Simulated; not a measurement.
# Charge state −1 of V_F in BaLiF3 (Pm-3m), part 2 of 2

One charge state (−1) of a vacancy in BaLiF3 (Pm-3m), run in a cell of 40 host atoms with 1 F taken out.

Plane-wave PAW DFT, PBEsol; relaxation and single points of a defect supercell at fixed charge in a uniform background.

So far: Set-up; Relaxing the atoms, PBEsol.

### 3. Single point on the relaxed structure

Level of this step: plane-wave PAW DFT, PBEsol; single point of a charged defect supercell on the structure relaxed with PBEsol; PAW set soft_1.

This run also reports how far each state near the gap is spread.

qm1.point/input.yaml reads:

```yaml
crystal:
  checkpoint: "../qm1.relax.run"
  host: checkpoint
total_charge: -1
basis:
  ecutwfc: 420
  xc_grid: 2
hamiltonian:
  xc: pbesol
  pseudopotentials: { kind: paw, paw: { folder: soft_1 }, xc_functional: pbe }
kpoints:
  mp_grid: { grid: [1, 1, 1] }
scf:
  occupations: { method: fixed }
  max_iter: 60
output:
  forces: true
  eigenvalues: true
  charged_corrections:
    epsilon: 2.68
    static_epsilon: 15.74
    defect_position: [0.25, 0.5, 0.25]
  eigenstates: { localisation: true }
  populations: true
  band_densities: [{ bands: [v1, v1] }, { bands: [c1, c1] }]
  write_density: true
  write_potential: true
  volumetric_format: npy
checkpoint:
  read: "../qm1.relax.run"
  write: "../qm1.point.run"
  compress: false
  write_wavefunctions: false
  write_every: 100000
```

Launch:

```console
dft run input.yaml --threads 4 --pin off --max-ram 15073MiB --backend cpu --events-out ev --progress --plain --runs-dir out
```

Numbers of over 12 decimals in the logs are rounded to 6 here.

Log:

```text
[...]
crystal.checkpoint: the structure is that of <dir>, a `relax` run, at its step 5: its result, under pbesol at a charge of -1 e; 39 atoms read, 0 with a starting moment; crystal.structure_sha256 for this input is
[...]
Crystal: 39 atoms, lattice volume = 496.241 Å³
Basis set: ecut = 420 eV, 9771 PW (Γ), exchange–correlation on 108×108×108 points (8 copies of the dense FFT grid, shifted against one another)
Bands: 172, of which v1, the nominal top of the filled ones, is band 133 counted from 1 (132 counted from 0)
Symmetry: 1 space group operations
[...]
k-points: 1
[...]
Stability of the state it starts from, as read at its close in the unpolarized treatment: not read negative (Ritz values of 1 − χ₀K, real part plus size of imaginary part, from 1.1 to 1.3, by its mixing steps under no symmetry)
[...]
SCF iter   1: F=—  HF=-66995.405392 eV  |F-HF|=—  |Δ(HF+E_count)|=         —  Δρ=1.35e-6  dr2=7.37e-9  ethr=8.76e-12  ⟨swp⟩=3.0  Hψ=421  notcnv=0
[...]
SCF iter   2: F=-66995.405392 eV  HF=-66995.405392 eV  |F-HF|=1.38e-9  |Δ(HF+E_count)|=   2.33e-9  Δρ=7.26e-7  dr2=2.77e-9  ethr=2.77e-12  ⟨swp⟩=7.0  Hψ=767  notcnv=0
SCF 1 converged in 2 iterations: F = -66995.405392 eV  dr2 = 2.77e-9
[...]
SCF converged after 2 iterations
Free energy (F): -66995.405392 eV
[...]
Internal energy: -66995.405392 eV  (E = F + TS)
E sigma→0 (E₀):  -66995.405392 eV
Fermi energy:    10.690839 eV
[...]
--- Forces (eV/Å), atoms counted from 1 ---
  atom   1  Ba     0.00259793     0.00097427     0.00126889
  atom   2  Li    -0.00000047    -0.00372641    -0.00080741
  [... 6 atoms left out ...]
  atom   9  F      0.00030276    -0.00043035     0.00244972
  [... 1 atom left out ...]
  atom  11  Ba     0.00442090    -0.00051363     0.00441433
  atom  12  Li     0.00138523     0.00447384    -0.00017592
  [... 2 atoms left out ...]
  atom  15  Ba     0.00475585    -0.00056472    -0.00534677
  [... 2 atoms left out ...]
  atom  18  F     -0.00052050     0.00006560     0.00137656
  [... 3 atoms left out ...]
  atom  22  F      0.00150978    -0.00218593    -0.00056075
  [... 7 atoms left out ...]
  atom  30  Ba    -0.00250610    -0.00031606     0.00086070
  [... 1 atom left out ...]
  atom  32  F      0.00189757     0.00004945     0.00024109
  [... 2 atoms left out ...]
  atom  35  Ba    -0.00388714    -0.00102242    -0.00081657
  [... 4 atoms left out ...]
  max |Σ_I F_I| component: 8.50e-5 eV/Å
--- Charged-cell corrections in eV (Makov–Payne, q = -1.000 e, ε = 2.680 of the electrons, 15.740 with the ions) ---
[...]
E_corr1          = +0.962781  (monopole, q²α_M/2εL)
  F Makov-Payne    = n/a  (the rows are of the electrons' constant alone; dft place-levels tells what screens the charge)
[...]
--- Band table (eV) ---
[...]
--- Löwdin populations: 39 sites ---
  site symbol       q [e]
     0     Ba      8.1706
     1     Li      2.4105
  [... 6 atoms left out ...]
     8      F      7.7563
  [... 1 atom left out ...]
    10     Ba      8.2226
    11     Li      2.4107
  [... 2 atoms left out ...]
    14     Ba      8.2226
  [... 2 atoms left out ...]
    17      F      7.7563
  [... 3 atoms left out ...]
    21      F      7.7563
  [... 7 atoms left out ...]
    29     Ba      8.2223
  [... 1 atom left out ...]
    31      F      7.7563
  [... 2 atoms left out ...]
    34     Ba      8.2223
  [... 4 atoms left out ...]
  spilling = 0.012898 (of n_electrons = 266.000000)
--- Band densities, each state counted as filled ---
  window                                       electrons  max residual (eV)  cut levels
  bands: [v1, v1]                               2.000000             1.2e-9           0
  bands: [c1, c1]                               2.000000             1.8e-5           0
```

Run time: 2.2 s. Hardware: 4 threads of Arm Neoverse V1, shared host; peak memory 0.57 GiB; 6.9 s of CPU time.

From eigenstates.tsv, first k-point; energies on the run's zero. The participation number counts the atoms that a state is spread over, of 39; bands count from 0.

```
spin  band  energy (eV)  occupation  participation  largest share on  share
both   127        4.673        2.00            8.7               F39   0.15
both   128        4.674        2.00            8.7               F39   0.15
both   129        4.799        2.00           23.1               F10   0.07
both   130        4.799        2.00           23.1               F24   0.07
both   131        4.806        2.00           22.6                F5   0.09
both   132       10.691        2.00           12.1              Li12   0.14
both   133       11.516        0.00           21.4              Ba11   0.08
both   134       11.696        0.00           24.6               Ba1   0.06
both   135       12.715        0.00           18.5              Ba11   0.10
both   136       12.715        0.00           18.5              Ba15   0.10
both   137       12.963        0.00           24.6              Ba11   0.06
```

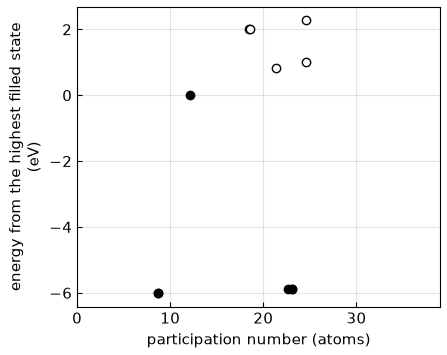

States next to the filling edge at the first k-point: energy against spread. Filled marks are occupied, open marks empty.

Under PBEsol at the zone centre alone, the highest filled state is spread over 12 of 39 atoms, and the lowest empty one, 0.83 eV above it, is spread over 21 of 39 atoms.

Valence electrons by atom (Löwdin), nearest atoms first, with the excess over far atoms of the same element, which can also hold differences between inequivalent host sites (the log counts sites from 0):

```csv
atom,distance from the centre (Å),electrons,excess
Li12,1.95,2.411,0.112
Li2,1.96,2.410,0.112
Ba35,2.77,8.222,0.052
Ba30,2.77,8.222,0.052
Ba15,2.78,8.223,0.052
Ba11,2.79,8.223,0.052
F32,2.83,7.756,0.002
F22,2.83,7.756,0.002
```

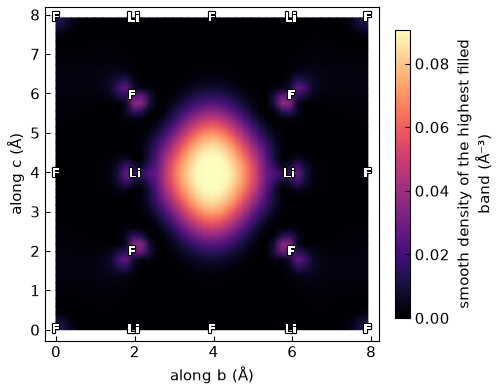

Smooth density of the highest filled band in the bc plane at fractional x = 0.250, through the centre, with atoms of Li and F within 0.45 Å of it.

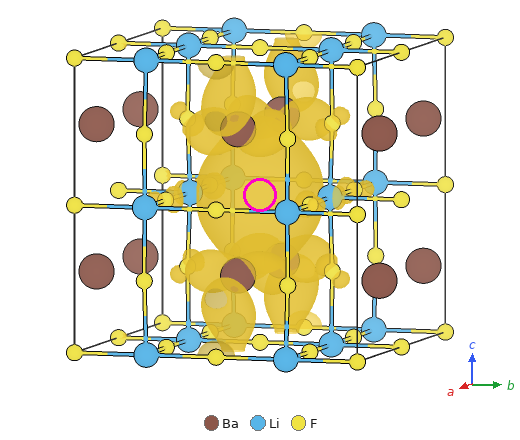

Surface of smooth density of the highest filled band = 0.01 Å⁻³, which holds about 70 % of the integral of its size. A ring marks the centre wherever it is empty.

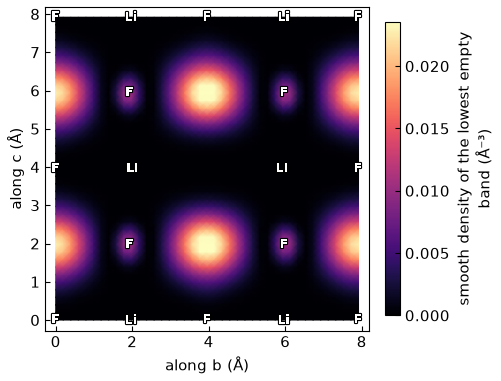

Smooth density of the lowest empty band in the bc plane at fractional x = 0.250, through the centre, with atoms of Li and F within 0.45 Å of it.

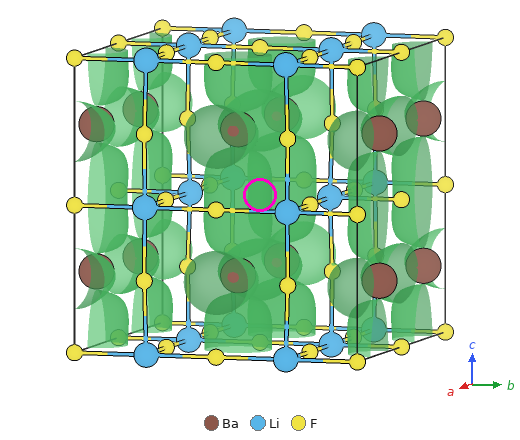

Surface of smooth density of the lowest empty band = 0.0086 Å⁻³, which holds about 70 % of the integral of its size. A ring marks the centre wherever it is empty.

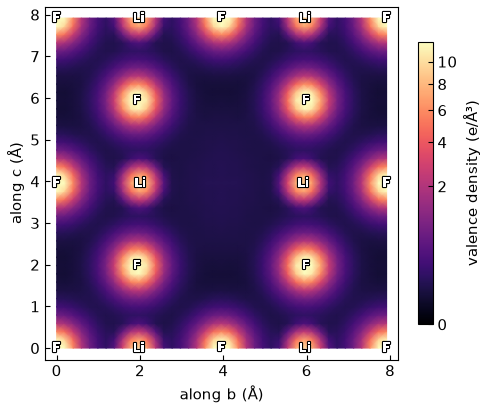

Valence density in the bc plane at fractional x = 0.250, through the centre, with atoms of Li and F within 0.45 Å of it. It is the smooth field of the valence electrons, not physical close to the nuclei. The colour scale is stretched toward low values.

### 4. A series in cutoff

qm1.s0/input.yaml reads:

```yaml
crystal:
  checkpoint: "../qm1.relax.run"
  host: checkpoint
total_charge: -1
basis:
  ecutwfc: 200
  xc_grid: 2
hamiltonian:
  xc: pbesol
  pseudopotentials: { kind: paw, paw: { folder: soft_1 }, xc_functional: pbe }
kpoints:
  mp_grid: { grid: [1, 1, 1] }
scf:
  occupations: { method: fixed }
  max_iter: 60
output:
  forces: true
  eigenvalues: true
  charged_corrections:
    epsilon: 2.68
    static_epsilon: 15.74
    defect_position: [0.25, 0.5, 0.25]
checkpoint:
  write: "../qm1.s0.run"
  compress: false
  write_wavefunctions: false
  write_every: 100000
```

Single points on the same structure, on Arm Neoverse V1, shared host:

```csv
setting,threads,energy less the last (eV),largest force (eV/Å),SCF cycles,time,peak memory (GiB)
200,4,189.1074,0.133,12,1.9 s,0.39
380,4,0.5568,0.005,11,3.5 s,0.56
460,4,0.0407,0.005,11,4 s,0.65
520,4,0.0288,0.005,11,4.5 s,0.69
600,4,0.0145,0.005,11,5.9 s,0.79
800,4,0.0000,0.005,11,8.8 s,1.1
```

From the caveats of place-levels on the PBEsol run of this state at the zone centre alone, each cut to its opening words:

- charge −1: it parts from the run at its places by a charge that spreads by about 1.9 Å along one vector (1.4 Å or more is wide), by its potential at epsilon 2.68, taken [...]
- charge −1: its only k-point is the zone centre, where a defect's energies can be off by tenths of an eV or more
- charge −1: its alignment with the host at atomic sites is doubtful: the mean over the far sites moves by -0.0845 eV from their farther parts to their nearer, more than [...]
- charge −1: its displacements don't fall off away from the defect: farther atoms stand 0.026 Å off the host's places

### 5. Outcome

* charge: −1
* total moment: none, the run has no spin polarisation
* energy gained in the first finished relaxation of this state as set up: 0.46 eV, from the randomly displaced start
* largest displacement from the ideal sites: 0.05 Å
* atoms nearest to the centre: Li 1.95, Li 1.96, Ba 2.77, Ba 2.77, Ba 2.78, Ba 2.79, F 2.83, F 2.83, F 2.83, F 2.83, F 2.84, F 2.84, F 2.84, F 2.84 Å
* highest filled state at the first k-point: spread over 12 of 39 atoms
* lowest empty state at the first k-point: 0.83 eV above it, spread over 21 of 39 atoms

**Reading.** At charge −1 the cell relaxes by 0.46 eV from its start (a figure that depends in part on that start) in its first finished relaxation; after the last one (PBEsol) atoms stand up to 0.05 Å from the ideal sites; at the first k-point the highest filled state is spread over 12 of 39 atoms and the lowest empty one lies 0.83 eV above it. place-levels (PBEsol) holds charge −1 at 0 μB (lowest) and 2 μB (0.49 eV over the lowest), and puts (0/−1) at 6.21 eV above the valence top, with a gap of 6.60 eV. The energy fell by 0.456 eV from the randomly displaced start; against the sites as typed, F13 ends farthest off, by 0.05 Å, once the mean shift is taken out. Against a neutral run at the same places, place-levels reads the difference in charge as wide (1.89 Å where it is widest against the cell, wide from 1.37 Å); the carrier so read can be that of either run. What this leaves open: sampling at the zone centre alone can move energies of charged and open-shell states by tenths of an eV or more in cells of this size; the images are only 7.9 Å apart; PBEsol makes the gap too small and tends to spread out bound carriers; spin–orbit coupling, which can matter with heavy atoms, is left out.

[Logs are printed without paths, hosts, clocks, repeated set-up lines and the standing remarks that a program may print on its own settings, such as how far it seeks lower states.]

[Hosts, paths, dates, database ids (printed as entryN), source tags and the programs' standing remarks are cut or masked in the printed files.]

[A defect's name tells the site on which it was built; relaxed atoms can leave that site.]

[For some hosts the program warned that the k-mesh of the response run may be too coarse for force constants and the static dielectric constant; such warnings are not shown here.]
